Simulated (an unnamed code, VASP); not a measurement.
**Cross-check of NiTe between VASP and the unnamed code**

Aim: how closely do two programs agree when they are given the same cell, functional and k mesh? The cell comes out of the VASP series on this material, whose earlier steps may have relaxed, scaled or displaced it; both programs get it as it stands.

Program: the unnamed code. Level of theory: plane waves, with VASP 6.6.1 beside it; relaxation of cell and atoms at PBEsol. Results are calculated unless marked as measured.

## (1) Starting point

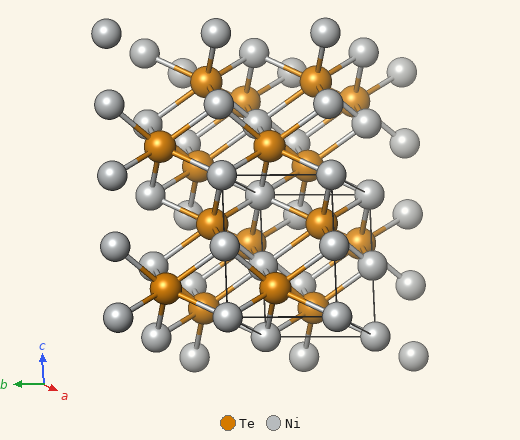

The starting structure, seen from a free direction (tellurium orange, nickel light grey). 2×2×2 cells are drawn. Bonds to atoms that aren't drawn are left out. Some periodic images of atoms are drawn too.

## (2) the unnamed code: relaxation of cell and atoms, PBEsol

The unnamed code runs on its default PAW (the set named soft_2) files.

The relaxed volume is the usual yardstick between codes: its relative difference is about their pressure difference at one cell divided by the bulk modulus.

input.yaml

```yaml
crystal:
  lattice:
    - [3.9730247354, 0.0, 0.0]
    - [-1.9865123677, 3.4407403507, 0.0]
    - [0.0, 0.0, 5.1844398012]
  atoms:
    - { symbol: Te, position: [0.6666666667, 0.3333333333, 0.75] }
    - { symbol: Te, position: [0.3333333333, 0.6666666667, 0.25] }
    - { symbol: Ni, position: [0.0, 0.0, 0.5], spin: 1.0 }
    - { symbol: Ni, position: [0.0, 0.0, 0.0], spin: 1.0 }
hamiltonian:
  xc: pbesol
  pseudopotentials: { kind: paw }
magnetization:
  spin_polarized: true
kpoints:
  mp_grid: { grid: [14, 14, 10] }
scf:
  occupations: { method: gaussian, width: 0.05 }
relax:
  f_tol: 0.01
  max_steps: 60
  cell: { stress_tol: 0.05 }
output:
  forces: true
  stress: true
```

The run is started by

```sh
$ dft run input.yaml --threads 4 --pin off --max-ram 9216MiB --backend cpu --events-out ev --progress --plain --runs-dir out
```

Numbers of over 12 decimals in the logs are rounded to 6 here.

Log:

```text
Engine: dft, aarch64-unknown-linux-gnu
Pseudopotentials: kind: paw
Pseudopotential: Te, paw, valence charge 16, recommended cutoff 420 eV (normal), Te.paw
Pseudopotential: Ni, paw, valence charge 18, recommended cutoff 420 eV (normal), Ni.paw
Functional definition: PBEsol
  exchange = pbesol_x
  correlation = pbesol_c
Crystal: 4 atoms, lattice volume = 70.872 Å³
Basis set: ecut = 420 eV, 1409 PW (Γ), exchange–correlation on 54×54×72 points (8 copies of the dense FFT grid, shifted against one another)
Bands: 42, of which v1, the nominal top of the filled ones, is band 34 counted from 1 (33 counted from 0)
Symmetry: 24 space group operations
Space group: P63/mmc (ITA 194), of the structure as read, at distance tolerance 4.1e-5 Å
Magnetic group: BNS 194.263 (UNI 1493), of the structure as read, at distance tolerance 4.1e-5 Å
k-points: 144 of 1960
Non-local potential: Te, projectors of the file, l = 0: 2, l = 1: 2, l = 2: 2, l = 3: 2
Non-local potential: Ni, projectors of the file, l = 0: 3, l = 1: 2, l = 2: 3, l = 3: 1
PAW form: soft (Blöchl's): semilocal exchange-correlation on the pseudo side does not see the compensation charge
PAW frozen core: Te, regenerated for the run's functional, and the local potential with it (the file was generated under x = pbe(κ = 0.804, μ = 0.219515), c = pbe(β = 0.066725))
PAW frozen core: Ni, regenerated for the run's functional, and the local potential with it (the file was generated under x = pbe(κ = 0.804, μ = 0.219515), c = pbe(β = 0.066725))
PAW one-centre angular grid: Te, 590 points (default); XC on 64 Gauss nodes
PAW one-centre angular grid: Ni, 590 points (default); XC on 64 Gauss nodes
Initial density: superposition of atomic densities (chi_scale 0.1, normalization cell)
Starting moments: Σ|m| = 2 μB on 2 of 4 sites
Initial wavefunctions: pseudopotential atomic-orbital guess
Functional: x = pbesol(κ = 0.804, μ = 0.123457), c = pbesol(β = 0.046)
iter 1 solved again at ethr=2.83e-3 eV; its pass at ethr=3.10e-3 eV (dr2=1.93e0 eV) is discarded
SCF iter   1: F=—  HF=-25409.239929 eV  |F-HF|=—  |Δ(HF+E_count)|=         —  Δρ=4.34e-2 (↑1.39e-2 ↓4.34e-2)  dr2=1.93e0  dr2_m=3.38e-1  M=1.269 μB ∫|m|=1.349 μB  β_m=0.30  ethr=2.83e-3  ⟨swp⟩=1.2  Hψ=59321  notcnv=0
Mixer restart at iter 1: flushing history
preconditioner: auto → Kerker (q_TF=auto, 2.710 Å⁻¹)  [metal: Δε(μ)=0.004 eV  Ē_g=8.418 eV  σ=0.050 eV  W_gap=0.04  n_scr=22 (ndim 8)  ℏωp=25.0 eV  f_vac=0.000  D(μ)=3.70/eV (n_scr^D=34)]
spin=Collinear: Kerker preconditioning applied to the charge; magnetization (m = ρ↑ − ρ↓) channel mixes plain (no charge-response kernel on spin).
SCF iter   2: F=—  HF=-25411.092716 eV  |F-HF|=—  |Δ(HF+E_count)|=    1.85e0  Δρ=4.15e-2 (↑1.43e-2 ↓4.15e-2)  dr2=1.69e0  dr2_m=3.79e-1  M=1.083 μB ∫|m|=1.158 μB  β_m=0.43  ethr=2.83e-3  ⟨swp⟩=2.1  Hψ=14427  notcnv=0  defer=1
SCF iter   3: F=—  HF=-25413.664042 eV  |F-HF|=—  |Δ(HF+E_count)|=    2.57e0  Δρ=2.71e-2 (↑1.72e-2 ↓2.71e-2)  dr2=6.22e-1  dr2_m=2.74e-1  M=0.563 μB ∫|m|=0.640 μB  β_m=0.82  ethr=2.48e-3  ⟨swp⟩=2.7  Hψ=18830  notcnv=0  defer=771
SCF iter   4: F=—  HF=-25413.840985 eV  |F-HF|=—  |Δ(HF+E_count)|=   1.77e-1  Δρ=7.72e-3 (↑7.72e-3 ↓2.00e-3)  dr2=3.14e-2  dr2_m=1.08e-2  M=0.095 μB ∫|m|=0.119 μB  β_m=0.91  ethr=9.14e-4  ⟨swp⟩=3.0  Hψ=20781  notcnv=0  defer=795
SCF iter   5: F=—  HF=-25413.867648 eV  |F-HF|=—  |Δ(HF+E_count)|=         —  Δρ=6.24e-3 (↑6.24e-3 ↓1.30e-3)  dr2=1.75e-2  dr2_m=8.05e-3  M=0.023 μB ∫|m|=0.031 μB  β_m=0.91  ethr=4.62e-5  ⟨swp⟩=2.6  Hψ=18586  notcnv=0  defer=800
Mixer restart at iter 5: flushing history
SCF iter   6: F=—  HF=-25413.884706 eV  |F-HF|=—  |Δ(HF+E_count)|=   1.71e-2  Δρ=8.66e-3 (↑6.59e-3 ↓8.66e-3)  dr2=9.62e-2  dr2_m=7.27e-4  M=0.008 μB ∫|m|=0.011 μB  β_m=0.45  ethr=2.57e-5  ⟨swp⟩=2.0  Hψ=23397  notcnv=0  defer=800  recentre
SCF iter   7: F=—  HF=-25413.866464 eV  |F-HF|=—  |Δ(HF+E_count)|=   1.82e-2  Δρ=3.93e-3 (↑3.93e-3 ↓6.33e-4)  dr2=7.85e-3  dr2_m=2.64e-3  M=0.014 μB ∫|m|=0.019 μB  β_m=0.49  ethr=2.57e-5  ⟨swp⟩=2.1  Hψ=25613  notcnv=0  defer=782
SCF iter   8: F=—  HF=-25413.864873 eV  |F-HF|=—  |Δ(HF+E_count)|=   1.59e-3  Δρ=8.90e-4 (↑2.84e-4 ↓8.90e-4)  dr2=3.70e-4  dr2_m=1.97e-4  M=0.004 μB ∫|m|=0.006 μB  β_m=0.70  ethr=1.15e-5  ⟨swp⟩=2.0  Hψ=16058  notcnv=0  defer=782
SCF iter   9: F=—  HF=-25413.864844 eV  |F-HF|=—  |Δ(HF+E_count)|=   2.89e-5  Δρ=1.60e-4 (↑1.60e-4 ↓1.50e-4)  dr2=4.15e-5  dr2_m=2.61e-8  M=0.000 μB ∫|m|=0.000 μB  β_m=0.85  ethr=5.44e-7  ⟨swp⟩=2.0  Hψ=15054  notcnv=0  defer=782
SCF iter  10: F=—  HF=-25413.864859 eV  |F-HF|=—  |Δ(HF+E_count)|=   1.56e-5  Δρ=1.27e-4 (↑1.27e-4 ↓1.04e-4)  dr2=2.50e-5  dr2_m=1.06e-7  M=0.000 μB ∫|m|=0.000 μB  β_m=0.92  ethr=6.11e-8  ⟨swp⟩=1.7  Hψ=14508  notcnv=0  defer=782
SCF iter  11: F=—  HF=-25413.864858 eV  |F-HF|=—  |Δ(HF+E_count)|=   1.23e-6  Δρ=2.62e-5 (↑2.62e-5 ↓2.16e-5)  dr2=1.45e-6  dr2_m=4.58e-9  M=-0.000 μB ∫|m|=0.000 μB  β_m=0.96  ethr=3.67e-8  ⟨swp⟩=2.0  Hψ=15352  notcnv=0  defer=782
SCF iter  12: F=—  HF=-25413.864858 eV  |F-HF|=—  |Δ(HF+E_count)|=   1.10e-7  Δρ=7.53e-6 (↑7.53e-6 ↓3.63e-6)  dr2=6.63e-8  dr2_m=3.13e-9  M=-0.000 μB ∫|m|=0.000 μB  β_m=0.92  ethr=2.13e-9  ⟨swp⟩=2.0  Hψ=15806  notcnv=0  defer=782
SCF iter  13: F=—  HF=-25413.864858 eV  |F-HF|=—  |Δ(HF+E_count)|=  1.31e-10  Δρ=8.65e-7 (↑8.65e-7 ↓3.96e-7)  dr2=5.59e-10  dr2_m=8.68e-11  M=-0.000 μB ∫|m|=0.000 μB  β_m=0.96  ethr=9.75e-11  ⟨swp⟩=2.2  Hψ=17540  notcnv=0  defer=782
SCF iter  14: F=-25413.864858 eV  HF=-25413.864858 eV  |F-HF|=9.46e-11  |Δ(HF+E_count)|=  6.55e-11  Δρ=2.50e-7 (↑2.16e-7 ↓2.50e-7)  dr2=1.34e-10  dr2_m=6.06e-13  M=-0.000 μB ∫|m|=0.000 μB  ethr=1.00e-12  ⟨swp⟩=1.1  Hψ=34880  notcnv=0
WARN: the starting moments were not kept: the SCF closed with an absolute magnetisation of 9.1e-7 μB, where they sum to 2 μB in size (2 sites). That is at most 0.1 of that sum. Measured as dr2_m measures the in/out step, that magnetisation stands 1.4e-13 eV from none, at or under the dr2_threshold of 1.0e-7 eV: it is no larger than a step whose dr2_m would equal this threshold. The system may hold no moment; this SCF [...]
SCF 1 converged in 14 iterations: F = -25413.864858 eV  dr2 = 1.34e-10
  greatest PAW one-centre occupation: 1.001 electrons in one spin orbital (limit 2), on the Ni atom at site 3 (counted from 0), in its partial waves of l = 1
relax step   1: F+E_penalty+E_count = -25413.86485820 eV  Δ(F+E_penalty+E_count) = +0.000e0 eV  max|allowed force component| = 9.252e-18 eV/Å  Δτ_max = 0.0000 Å  P = -0.159 GPa  Ω = 70.872 Å³  (14 SCF iters, dr2 threshold 1.00e-7 eV, accepted)
[...]
relax step   2: F+E_penalty+E_count = -25413.86493872 eV  Δ(F+E_penalty+E_count) = -8.052e-5 eV  max|allowed force component| = 1.214e-17 eV/Å  Δτ_max = 0.0000 Å  P = +0.050 GPa  Ω = 70.747 Å³  energy of the carried Pulay correction = +3.749e-5 eV  (8 SCF iters, dr2 threshold 7.73e-8 eV, accepted)
[...]
relax step   3: F+E_penalty+E_count = -25413.86493624 eV  Δ(F+E_penalty+E_count) = +2.488e-6 eV  max|allowed force component| = 6.650e-18 eV/Å  Δτ_max = 0.0000 Å  P = +0.000 GPa  Ω = 70.776 Å³  energy of the carried Pulay correction = +2.883e-5 eV  (8 SCF iters, dr2 threshold 9.72e-9 eV, accepted)
[...]
relax step   4: F+E_penalty+E_count = -25413.86490973 eV  Δ(F+E_penalty+E_count) = +2.650e-5 eV  max|allowed force component| = 9.252e-18 eV/Å  Δτ_max = 0.0000 Å  P = +0.000 GPa  Ω = 70.776 Å³  stress off target by 5.45e-3 GPa  SCF on the basis re-selected at this cell (its energy is not comparable with the rows above)  (7 SCF iters)
basis re-selected at this cell: Δ(F+E_penalty+E_count) = +2.650e-5 eV, ΔP = +0.000 GPa vs the last step (what re-selecting the basis moved, of the pressure what is left beyond the Pulay correction that the steps carried, after the strain that the cell walked since its last selection, with what the two solves' SCF thresholds leave and, on support functions, any second-order correction that the steps lacked; it is no m [...]
SCF converged after 7 iterations
Magnetization: -0.0000 μB (34.0000 up, 34.0000 down)
Absolute magnetization: 0.0000 μB (∫|ρ↑−ρ↓|, with the PAW one-centre terms)
Spin contamination: 0.0000 ħ² per cell (⟨S²⟩ above its minimum at these occupations)
Per-site moments (μB) at R_I (Å): [(-5.3817052650748267e-11, 1.086341), (-5.3816821635329836e-11, 1.086341), (-7.378903712949609e-10, 1.068613), (-7.378902097225724e-10, 1.068613)]
Free energy (F): -25413.864910 eV
Harris-Foulkes:  -25413.864910 eV  (|F-HF|=3.64e-12)
Internal energy: -25413.861386 eV  (E = F + TS)
E sigma→0 (E₀):  -25413.863148 eV
Entropy (-TS):   -0.003524 eV (-0.881 meV/atom)
Fermi energy:    15.379244 eV
--- Per-component energies (eV) ---
  E_band       = -1009.396674
  E_kinetic    = 936.943394
  E_local      = -10197.509248  (includes V_loc(G=0)·N_el)
  E_nonlocal   = 671.084472
  E_hartree    = 4920.390130
  E_xc         = -417.668611
  E_vxc        = -429.720222  (∫ρ·V_xc dr)
  E_paw        = -12372.368294  (= ΣΔE_a)
  E_vpaw       = -1830.975632  (= ΣTr[D̂ρ^β])
  E_aug_tail   = 0.000605  (compensation charges beyond the density's cutoff)
  E_ewald      = -8955.878041
  E_core_change = 1.144208  (= ΣΔE_core)
  E_smearing   = -0.003524  (= −TS)
  E_closure    = 0.000000  (closes the sum)
  Σ components = -25413.864910   (vs F -25413.864910, Δ=0.00e0)
--- Forces (eV/Å), atoms counted from 1 ---
  atom   1  Te    -0.00000000     0.00000000     0.00000000
  atom   2  Te     0.00000000    -0.00000000     0.00000000
  atom   3  Ni    -0.00000000     0.00000000     0.00000000
  atom   4  Ni     0.00000000     0.00000000    -0.00000000
  max |Σ_I F_I| component: 5.78e-19 eV/Å
--- Stress (GPa, compression-positive) ---
        0.002997       0.000000       0.000000
        0.000000       0.002997       0.000000
        0.000000       0.000000      -0.005450
  P = ⅓ Tr σ = 0.0002 GPa (0.002 kbar)
--- Relaxed structure (3 steps of the walk, 3 accepted, 1 SCFs on fresh bases) ---
  F+E_penalty+E_count = -25413.86490973 eV   max|allowed force component| = 9.252e-18 eV/Å   (the final SCF, on the basis selected at the relaxed cell)
  cell:  # Å, volume = 70.7759 Å³
    - [3.971587, 0.0, 0.0]
    - [-1.985794, 3.439495, 0.0]
    - [0.0, 0.0, 5.181154]
  atoms:
    - { symbol: Te, position: [0.666667, 0.333333, 0.750000] }
    - { symbol: Te, position: [0.333333, 0.666667, 0.250000] }
    - { symbol: Ni, position: [0, 0, 0.500000] }
    - { symbol: Ni, position: [0, 0, 0] }
```

The job ended after 53 s (4 threads of Arm Neoverse V1, shared host; peak memory 0.85 GiB).

[end of part 1 of 2]

[Lines on the potential files, build, host, timing and source positions are cut from VASP's logs without a mark.]

[Logs are printed without paths, hosts, clocks, repeated set-up lines and the standing remarks that a program may print on its own settings, such as how far it seeks lower states.]

[Hosts, paths, dates, database ids (printed as entryN), source tags and the programs' standing remarks are cut or masked in the printed files.]
